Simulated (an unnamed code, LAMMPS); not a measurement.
**Aqueous K+ and formate, 1.1 mol of salt per kg of water at 300 K (152 atoms): cheaper and dearer calculations compared**

One fixed geometry of aqueous K+ and formate, 1.1 mol of salt per kg of water at 300 K (152 atoms) is solved on a ladder of settings. A setting counts as converged where the r.m.s. difference of forces stays under 1 % of the r.m.s. force.

Program: the unnamed code. Level of theory: Kohn-Sham DFT, PBE+D4, PAW (set soft_2), plane waves. Results are calculated unless marked as measured.

### 1. Starting point

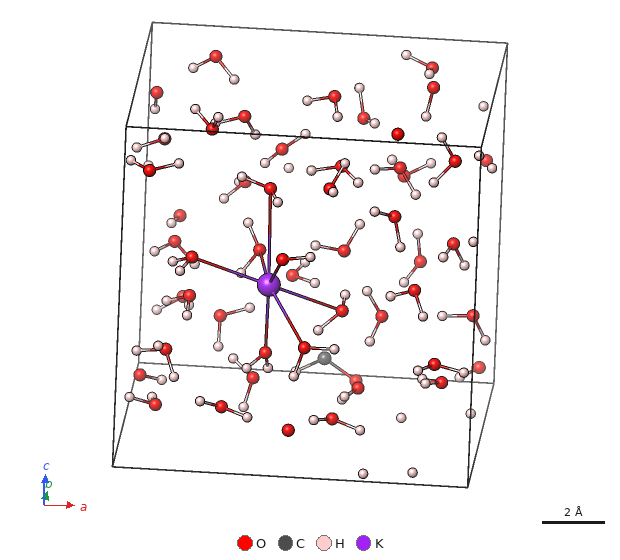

Start, viewed slightly off an axis; oxygen red, carbon dark grey, hydrogen pink, potassium purple. Bonds to atoms that aren't drawn are left out. Some periodic images of atoms are drawn too.

The cell holds 152 atoms: 51 O, 1 C, 99 H and 1 K. Cell: a = 11.521 Å, b = 11.521 Å, c = 11.521 Å, α = 90.0°, β = 90.0°, γ = 90.0°. 49 H2O, 1 K+, 1 formate placed at random, at 1.05 g/cm³; overlaps pushed apart, then 10 ps at 420 K with Joung-Cheatham ions (J. Phys. Chem. B 112, 9020 (2008)); MMFF94 bonds, angles, torsions, charges and radii (Halgren, J. Comput. Chem. 17, 490 (1996)) in harmonic and 12-6 forms; SPC/E water (Berendsen, Grigera and Straatsma, J. Phys. Chem. 91, 6269 (1987)). Snapshot after 20 ps at 300 K and fixed volume.

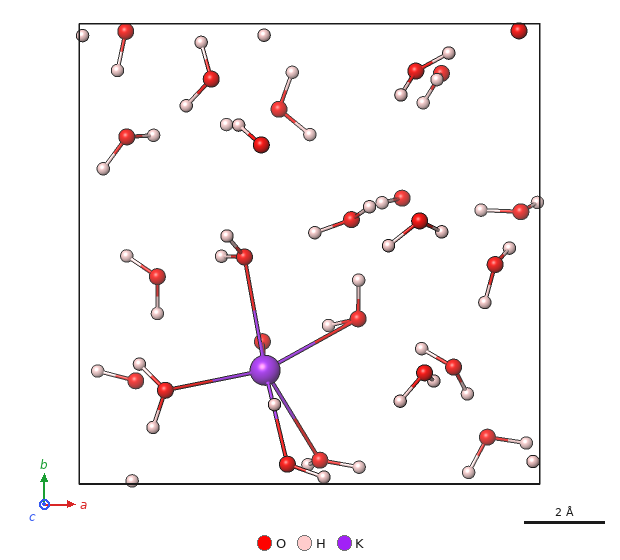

A slice 6 Å thick through the middle of the cell. Bonds to atoms that aren't drawn are left out.

What the set-up can't give: The network of contacts between molecules at the start is that of the classical potential that made the cell, and needn't be the one that DFT or experiment would give. The density was typed from a rule of thumb and may lie off the real one at this temperature. Sampling is at Γ alone, for a cell whose shortest periodic width is 12 Å.

### 2. Making the structure

A classical potential makes the cell.

This step: classical MD, Joung-Cheatham ions (J. Phys. Chem. B 112, 9020 (2008)); MMFF94 bonds, angles, torsions, charges and radii (Halgren, J. Comput. Chem. 17, 490 (1996)) in harmonic and 12-6 forms; SPC/E water (Berendsen, Grigera and Straatsma, J. Phys. Chem. 91, 6269 (1987)) (LAMMPS 22 Jul 2025 - Update 4).

Input file in.lmp:

```
# aqueous K+ and formate, 1.1 mol of salt per kg of water
units real
atom_style full
boundary p p p
bond_style harmonic
angle_style harmonic
dihedral_style opls
improper_style harmonic
special_bonds lj 0 0 0.5 coul 0 0 0.75
read_data data.lmp
neigh_modify delay 0 every 1 check yes one 4000
comm_modify cutoff 12.0
timestep 0.5
thermo_style custom step time temp pe press density
thermo_modify norm yes
# push overlapping molecules apart
pair_style soft 2.6
pair_coeff * * 0.0
variable a equal ramp(1,60)
fix ad all adapt 1 pair soft a * * v_a
velocity all create 420 521897 mom yes dist gaussian
fix lim all nve/limit 0.03
fix lan all langevin 420 420 50 521898 zero yes
thermo 1000
run 3000 post no
unfix ad
pair_style lj/cut/coul/long 9.0
pair_modify mix arithmetic tail yes
pair_coeff 1 1 0.0763 3.0960   # O
pair_coeff 2 2 0.0678 3.4070   # C
pair_coeff 3 3 0.0216 2.5400   # H
pair_coeff 4 4 0.1553 3.1660   # O
pair_coeff 5 5 0.0000 1.0000   # H
pair_coeff 6 6 0.4297 2.8384   # K
# [... 19 lines left out ...]
compute msd all msd com yes
thermo 5000
fix md all nvt temp 300 300 100
run 20000 post no
print "== T300: mean square displacement over the hold $(c_msd[4]:%.2f) A^2"
unfix md
uncompute msd
write_dump all custom T300.dump id type xs ys zs modify sort id
```

Run with:

```
lmp -in in.lmp -log none -nocite
```

Numbers of over 12 decimals in the logs are rounded to 6 here.

Log:

```text
LAMMPS (22 Jul 2025 - Update 4)
Reading data file ...
  orthogonal box = (0 0 0) to (11.52054 11.52054 11.52054)
  152 atoms
  orthogonal box = (0 0 0) to (11.52054 11.52054 11.52054)
  101 bonds
  52 angles
  1 impropers
   Step          Time           Temp          PotEng         Press         Density
         0   0              420            0.23695255     9912.6272      1.0500012
      1000   500            366.45745      0.86023522     37416.832      1.0500012
      2000   1000           408.86125      0.84036174     37821.341      1.0500012
      3000   1500           387.91327      0.84034077     53722.737      1.0500012
[... 29 lines left out ...]
   Step          Time           Temp          PotEng         Press         Density
[... 4 lines left out ...]
   Step          Time           Temp          PotEng         Press         Density
[... 2 lines left out ...]
     25000   24000          294.88541     -4.860559       1033.8578      1.0500012
     30000   29000          296.48636     -4.8190085      1923.9697      1.0500012
     35000   34000          293.49853     -4.8283772     -333.60335      1.0500012
     37000   36000          312.56682     -4.7576113     -87.783621      1.0500012
== T300: mean square displacement over the hold 24.79 A^2
```

The input also reads data.lmp (atoms, bonds and types; not printed here).

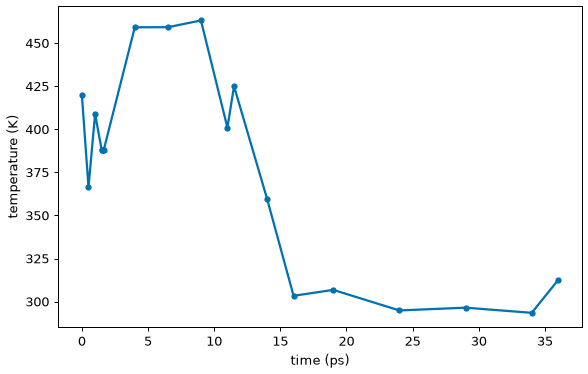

Temperature, plotted against time.

### 3. Plane-wave single point

This run is the reference for what follows, at a cutoff of 420 eV.

Input file input.yaml:

```yaml
crystal:
  lattice:
    - [11.52054, 0.0, 0.0]
    - [0.0, 11.52054, 0.0]
    - [0.0, 0.0, 11.52054]
  atoms:
    - { symbol: O, position: [0.48777, 0.03022, 0.12805] }
    - { symbol: C, position: [0.52463, 0.9512, 0.05967] }
    - { symbol: O, position: [0.61623, 0.93447, 0.00431] }
    - { symbol: H, position: [0.44929, 0.89038, 0.03532] }
    - { symbol: O, position: [0.82298, 0.58953, 0.9846] }
    - { symbol: H, position: [0.77254, 0.53348, 0.02759] }
    - { symbol: H, position: [0.80529, 0.58516, 0.89973] }
    - { symbol: O, position: [0.29783, 0.55328, 0.87874] }
    - { symbol: H, position: [0.21734, 0.52568, 0.86157] }
    - { symbol: H, position: [0.32677, 0.60115, 0.81237] }
    - { symbol: O, position: [0.16932, 0.45058, 0.37577] }
    - { symbol: H, position: [0.16944, 0.37042, 0.34247] }
    - { symbol: H, position: [0.1029, 0.49558, 0.34263] }
    - { symbol: O, position: [0.75736, 0.11093, 0.98978] }
    - { symbol: H, position: [0.83828, 0.08537, 0.00802] }
    - { symbol: H, position: [0.70193, 0.04666, 0.00798] }
    - { symbol: O, position: [0.3968, 0.25393, 0.76421] }
    - { symbol: H, position: [0.42382, 0.17256, 0.75069] }
    - { symbol: H, position: [0.31545, 0.25274, 0.79448] }
    - { symbol: O, position: [0.43365, 0.81428, 0.33978] }
    - { symbol: H, position: [0.46248, 0.89457, 0.35581] }
    - { symbol: H, position: [0.50072, 0.7592, 0.33838] }
    - { symbol: O, position: [0.35383, 0.49774, 0.13097] }
    - { symbol: H, position: [0.33166, 0.48327, 0.0483] }
    - { symbol: H, position: [0.29304, 0.54659, 0.16909] }
    - { symbol: O, position: [0.06469, 0.10351, 0.84338] }
    - { symbol: H, position: [0.14434, 0.13396, 0.85959] }
    - { symbol: H, position: [0.0071, 0.16811, 0.8501] }
    - { symbol: O, position: [0.73925, 0.57164, 0.74851] }
    - { symbol: H, position: [0.78722, 0.54789, 0.68018] }
    - { symbol: H, position: [0.67161, 0.51782, 0.75648] }
    - { symbol: O, position: [0.61655, 0.81103, 0.81364] }
    [... 114 atom lines left out ...]
    - { symbol: H, position: [0.3459, 0.77991, 0.67517] }
    - { symbol: H, position: [0.45577, 0.79003, 0.76416] }
    - { symbol: O, position: [0.28638, 0.87982, 0.58612] }
    - { symbol: H, position: [0.26455, 0.9596, 0.55982] }
    - { symbol: H, position: [0.23211, 0.8219, 0.55099] }
    - { symbol: K, position: [0.40337, 0.24715, 0.48389] }
kpoints:
  mp_grid: { grid: [1, 1, 1] }
hamiltonian:
  xc: pbe
  dispersion: d4
scf:
  occupations: { method: gaussian, width: 0.05 }
output:
  forces: true
  stress: true
  populations: intrinsic
  dos:
    method: { smearing: { sigma: 0.08 } }
    de: 0.1
    projected: { site_lists: { C: [C], H: [H], K: [K], O: [O] } }
  eigenvalues: true
  write_density: true
  write_potential: true
  volumetric_format: npy
```

Run with:

```
dft run input.yaml --threads 4 --pin off --max-ram 8192MiB --backend cpu --events-out ev --progress --plain --runs-dir out
```

Log:

```text
Engine: dft, x86_64-unknown-linux-gnu
Pseudopotentials: kind: paw
Pseudopotential: O, paw, valence charge 6, recommended cutoff 420 eV (normal), O.paw
Pseudopotential: C, paw, valence charge 4, recommended cutoff 420 eV (normal), C.paw
Pseudopotential: H, paw, valence charge 1, recommended cutoff 420 eV (normal), H.paw
Pseudopotential: K, paw, valence charge 9, recommended cutoff 420 eV (normal), K.paw
[... 5 lines on functional and potentials left out ...]
Crystal: 152 atoms, lattice volume = 1529.039 Å³
Basis set: ecut = 420 eV, 29855 PW (Γ), exchange–correlation on 160×160×160 points (8 copies of the dense FFT grid, shifted against one another)
Bands: 361, of which v1, the nominal top of the filled ones, is band 209 counted from 1 (208 counted from 0)
Symmetry: 1 space group operations
Space group: P1 (ITA 1), of the structure as read, at distance tolerance 1.2e-4 Å
k-points: 1
[... 9 lines on functional and potentials left out ...]
Initial density: superposition of atomic densities (neutral atoms: chi_scale 0, normalization atom), corrected by the library's trained network
Initial wavefunctions: pseudopotential atomic-orbital guess
Functional: x = pbe(κ = 0.804, μ = 0.219515), c = pbe(β = 0.066725)
SCF iter   1: F=—  HF=-32323.743674 eV  |F-HF|=—  |Δ(HF+E_count)|=         —  Δρ=3.16e-3  dr2=2.27e-1  ethr=1.77e-3  ⟨swp⟩=6.0  Hψ=1681  notcnv=0  defer=69
preconditioner: auto → Resta (q_TF=auto, 2.198 Å⁻¹)  ε∞=2.2  [insulator: Δε(μ)=4.309 eV  Ē_g=17.687 eV  σ=0.050 eV  W_gap=1.00  n_scr=256 (ndim 8)  ℏωp=19.4 eV  f_vac=0.270  D(μ)=0.00/eV (n_scr^D=0)  ε∞_Penn≈2.2]
SCF iter   2: F=—  HF=-32323.638263 eV  |F-HF|=—  |Δ(HF+E_count)|=   1.05e-1  Δρ=1.53e-3  dr2=4.28e-2  ethr=5.43e-5  ⟨swp⟩=2.0  Hψ=527  notcnv=0  defer=144
SCF iter   3: F=—  HF=-32323.609157 eV  |F-HF|=—  |Δ(HF+E_count)|=   2.91e-2  Δρ=6.56e-4  dr2=1.08e-2  ethr=1.02e-5  ⟨swp⟩=2.0  Hψ=379  notcnv=0  defer=144
SCF iter   4: F=—  HF=-32323.605643 eV  |F-HF|=—  |Δ(HF+E_count)|=   3.51e-3  Δρ=2.44e-4  dr2=1.03e-3  ethr=2.58e-6  ⟨swp⟩=2.0  Hψ=424  notcnv=0  defer=144
SCF iter   5: F=—  HF=-32323.605592 eV  |F-HF|=—  |Δ(HF+E_count)|=   5.16e-5  Δρ=1.14e-4  dr2=1.87e-4  ethr=2.45e-7  ⟨swp⟩=2.0  Hψ=425  notcnv=0  defer=144
SCF iter   6: F=—  HF=-32323.605565 eV  |F-HF|=—  |Δ(HF+E_count)|=   2.64e-5  Δρ=6.67e-5  dr2=5.93e-5  ethr=4.47e-8  ⟨swp⟩=3.0  Hψ=474  notcnv=0  defer=144
SCF iter   7: F=—  HF=-32323.605333 eV  |F-HF|=—  |Δ(HF+E_count)|=   2.32e-4  Δρ=1.69e-5  dr2=3.60e-6  ethr=1.42e-8  ⟨swp⟩=3.0  Hψ=570  notcnv=0  defer=144
SCF iter   8: F=—  HF=-32323.605334 eV  |F-HF|=—  |Δ(HF+E_count)|=   7.71e-7  Δρ=8.56e-6  dr2=9.77e-7  ethr=8.61e-10  ⟨swp⟩=3.0  Hψ=476  notcnv=0  defer=144
SCF iter   9: F=-32323.605334 eV  HF=-32323.605334 eV  |F-HF|=1.07e-8  |Δ(HF+E_count)|=   3.21e-8  Δρ=1.96e-6  dr2=5.09e-8  ethr=2.39e-11  ⟨swp⟩=17.0  Hψ=3273  notcnv=0
SCF 1 converged in 9 iterations: F = -32323.605334 eV  dr2 = 5.09e-8
  greatest PAW one-centre occupation: 0.987 electrons in one spin orbital (limit 2), on the K atom at site 151 (counted from 0), in its partial waves of l = 0
WARN: The input density's exchange-correlation potential varies sharply where the density is thin. Do not read a vacuum level from v_tot or v_xc, or from such a field of the output density. On a cell that repeats whose density bears no net charge and no dipole along the vacuum's axis use v_es (v_loc + v_h of the components); [...]
SCF converged after 9 iterations
Free energy (F): -32323.605334 eV
Harris-Foulkes:  -32323.605334 eV  (|F-HF|=1.07e-8)
Internal energy: -32323.605334 eV  (E = F + TS)
E sigma→0 (E₀):  -32323.605334 eV
Fermi energy:    0.034165 eV
--- Per-component energies (eV) ---
  E_band       = -3997.948213
  E_kinetic    = 10603.363362
  E_local      = -33645.850394  (includes V_loc(G=0)·N_el)
  E_nonlocal   = 2659.053607
  E_hartree    = 12222.052090
  E_xc         = -4785.875551
  E_vxc        = -6106.286031  (∫ρ·V_xc dr)
  E_paw        = -9021.775663  (= ΣΔE_a)
  E_vpaw       = -1952.353256  (= ΣTr[D̂ρ^β])
  E_aug_tail   = 0.013239  (compensation charges beyond the density's cutoff)
  E_ewald      = -10349.798899
  E_disp       = -4.787126  (pairwise vdW)
  E_smearing   = -0.000000  (= −TS)
  E_closure    = 0.000000  (closes the sum)
  Σ components = -32323.605334   (vs F -32323.605334, Δ=0.00e0)
--- Forces (eV/Å), atoms counted from 1 ---
  atom   1  O      2.22576211    -0.52313621    -0.47303289
  atom   2  C     -4.16285372    -0.95380330    -0.18588730
  atom   3  O      0.45251308     0.79456864     1.02106091
  atom   4  H      0.81105143     0.09906613     0.30349554
  atom   5  O     -0.23413006    -0.51181840    -0.43530032
  atom   6  H      0.22956124     0.37706738    -0.46410026
  atom   7  H     -0.22546469    -0.61668970     0.38992592
  atom   8  O      0.20811236     0.34738586    -0.49835499
  atom   9  H      0.36716245     0.28061871    -0.30119626
  atom  10  H     -0.45377015    -0.37081012     0.33455313
  atom  11  O     -0.41197533     0.06920657    -0.35585344
  atom  12  H     -0.28109820     0.82380081    -0.18472339
  atom  13  H      0.65520738    -0.99358044     0.33716920
  atom  14  O      0.47291838     0.50167929     0.23476543
[...]
atom 151  H      0.28569944     1.03496326    -0.09740022
  atom 152  K      0.10879705    -0.09844136     0.48397498
  max |Σ_I F_I| component: 1.04e-4 eV/Å
--- Stress (GPa, compression-positive) ---
       -2.441464      -0.091102       0.333025
       -0.091102      -2.606293      -0.170146
        0.333025      -0.170146      -1.553673
  P = ⅓ Tr σ = -2.2005 GPa (-22.005 kbar)
--- Band table (eV) ---
  k-point 0: bands = ["-29.0883", "-23.6822", "-21.8968", "-21.6065", [... 345 levels ...], "11.0197", "11.0574", "11.0939", "11.1115", "11.1413", "11.2050", "11.2414", "11.2646", "11.3058", "11.3419", "11.3977", "11.4257"]
--- intrinsic populations: 152 sites ---
  site symbol       q [e]
     0      O      6.4840
     1      C      3.5986
     2      O      6.4680
[...]
151      K      8.1504
  spilling = 0.000000 (of n_electrons = 418.000000)
```

Wall time 16 s (4 threads of Intel Xeon Platinum 8488C (Sapphire Rapids), shared host); peak memory 1.9 GiB; 57 s of CPU time.

The program notes that the exchange-correlation potential is rough where the density is thin.

Read from the output:

- free energy: -32323.6053 eV
- free energy per atom: -212.6553 eV/atom
- SCF cycles: 9
- pressure: -2.2 GPa
- r.m.s. force component: 0.5777 eV/Å
- longest force: 4.275 eV/Å
- Fermi energy: 0.03416 eV
- gap (highest filled to lowest empty level): 4.206 eV

The r.m.s. force component of 0.58 eV/Å and the pressure of -2.2 GPa set the scale for the differences below.

### 4. Cutoff 350 eV

The basis is cut, and this run measures the price in accuracy. It goes from 420 to 350 eV.

input.yaml, the sections that differ from step 3:

```yaml
output:
  forces: true
  stress: true
  populations: true
  dos:
    method: { smearing: { sigma: 0.15 } }
    de: 0.1
    projected: { site_lists: { C: [C], H: [H], K: [K], O: [O] } }
  eigenvalues: true
basis:
  ecutwfc: "350 eV"
# crystal, kpoints, hamiltonian, scf: as in step 3
```

Log:

```text
Warning: basis.ecutwfc = 350 eV is below the records' recommended 420 eV, and the density's cutoff is lower with it unless basis.ecutrho_ratio is high enough to keep the records' density cutoff: compare with a run at a higher cutoff
[...]
Crystal: 152 atoms, lattice volume = 1529.039 Å³
Basis set: ecut = 350 eV, 22743 PW (Γ), exchange–correlation on 144×144×144 points (8 copies of the dense FFT grid, shifted against one another)
Bands: 361, of which v1, the nominal top of the filled ones, is band 209 counted from 1 (208 counted from 0)
Symmetry: 1 space group operations
[...]
k-points: 1
[...]
SCF iter   1: F=—  HF=-32317.941780 eV  |F-HF|=—  |Δ(HF+E_count)|=         —  Δρ=5.57e-3  dr2=2.67e-1  ethr=1.77e-3  ⟨swp⟩=5.0  Hψ=1484  notcnv=0  defer=141
[...]
SCF iter   8: F=—  HF=-32317.834659 eV  |F-HF|=—  |Δ(HF+E_count)|=   2.52e-7  Δρ=8.33e-6  dr2=8.66e-7  ethr=1.37e-9  ⟨swp⟩=3.0  Hψ=476  notcnv=0  defer=144
SCF iter   9: F=-32317.834660 eV  HF=-32317.834660 eV  |F-HF|=3.03e-8  |Δ(HF+E_count)|=   2.14e-7  Δρ=2.22e-6  dr2=7.42e-8  ethr=2.39e-11  ⟨swp⟩=13.0  Hψ=2637  notcnv=0
SCF 1 converged in 9 iterations: F = -32317.834660 eV  dr2 = 7.42e-8
[...]
SCF converged after 9 iterations
Free energy (F): -32317.834660 eV
[...]
Internal energy: -32317.834660 eV  (E = F + TS)
E sigma→0 (E₀):  -32317.834660 eV
Fermi energy:    0.030255 eV
[...]
Σ components = -32317.834660   (vs F -32317.834660, Δ=0.00e0)
--- Forces (eV/Å), atoms counted from 1 ---
  atom   1  O      2.18620090    -0.46092814    -0.43703545
  atom   2  C     -4.16834964    -0.96800135    -0.18604631
  atom   3  O      0.52486139     0.78518139     0.98477177
  atom   4  H      0.77644314     0.06944547     0.29322929
[...]
atom 152  K      0.10894713    -0.09857295     0.48467838
  max |Σ_I F_I| component: 7.29e-5 eV/Å
--- Stress (GPa, compression-positive) ---
       -2.359099      -0.073451       0.336709
       -0.073451      -2.527023      -0.159885
        0.336709      -0.159885      -1.485932
  P = ⅓ Tr σ = -2.1240 GPa (-21.240 kbar)
--- Band table (eV) ---
[...]
--- Löwdin populations: 152 sites ---
  site symbol       q [e]
     0      O      6.4365
     1      C      3.5331
     2      O      6.4164
[...]
151      K      8.1521
  spilling = 0.010599 (of n_electrons = 418.000000)
```

Wall time 13 s (4 threads); peak memory 1.6 GiB.

The program notes that the cutoff lies under the one recommended for these potentials.

Forces differ from the reference by 11 meV/Å r.m.s., 1.9 % of their size, over a tolerance of 1 %; the energy by +38 meV/atom, the pressure by +0.076 GPa and the gap by -0.0091 eV.

(Part 1 of 3 ends here.)

[Logs are printed without paths, hosts, clocks, repeated set-up lines and the standing remarks that a program may print on its own settings, such as how far it seeks lower states.]

[Hosts, paths, dates, database ids (printed as entryN), source tags and the programs' standing remarks are cut or masked in the printed files.]

[The MMFF94 radii named for the starting cell were scaled by 0.96; in molecules described by MMFF94, hydrogen bound to N, O or S took a small fixed 12-6 site in their place.]
